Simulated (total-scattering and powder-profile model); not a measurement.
# FeP₄: how vibrations blur the distances

FeP₄, monoclinic, space group C2/c (No. 15); a = 5.054 Å, b = 10.407 Å, c = 11.069 Å and β = 91.1°. G(r) was computed for X-rays from the same positions with three strengths of thermal motion, and cut at Q = 25 Å⁻¹.

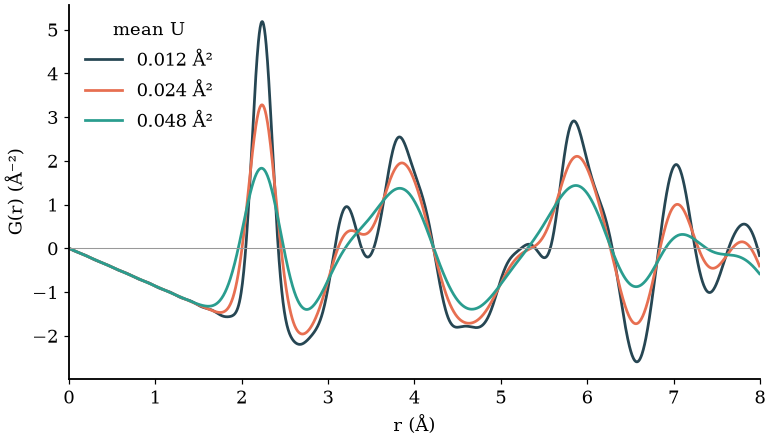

The highest peak shown, at 2.24 Å, sinks from 5.2 to 1.8 Å⁻² as the mean square displacement of the atoms (along one direction) goes from 0.012 to 0.048 Å². A pair's distance spreads by the displacements of both atoms, so its peak has the variance Uᵢ + Uⱼ; the number of pairs, and with it the area, stays. The model lets near neighbours move partly together, which keeps the first peaks sharper than the far ones.
